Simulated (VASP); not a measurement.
# Band structure of BN, by element

BN in the hexagonal space group P6₃/mmc; a = 2.503 Å and c = 6.794 Å. Computed with r²SCAN in VASP (9 × 9 × 3 k-points). The size of the dots shows how much of each state lies on each element, as shares of the weight projected on atoms.

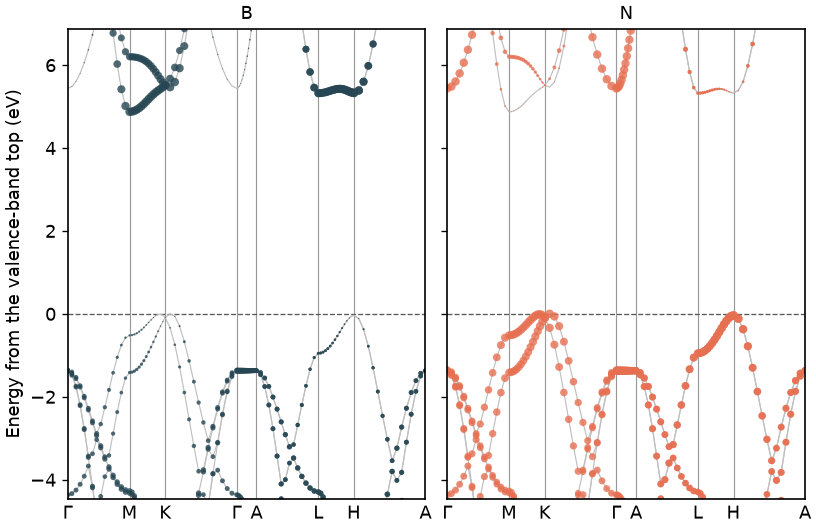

At the valence-band top, between K and Γ (about 7 % of the way from K), nearly all of the weight lies on N. At the conduction-band bottom, at M, nearly all of the weight lies on B. On the lines shown, the highest filled state is between K and Γ (about 7 % of the way from K), the lowest empty one at M. The gap between them is 4.87 eV and indirect; the smallest vertical gap is 5.37 eV, at H. Another maximum, between K and M (about 13 % of the way from K), lies only 12 meV lower.

The run (VASP, SCF and bands, r2SCAN, BN, 4 atoms, k-mesh 9×9×3, cutoff 520 eV) took 55 s on 4 MPI ranks of Intel Xeon 6975P-C (Granite Rapids), shared host.
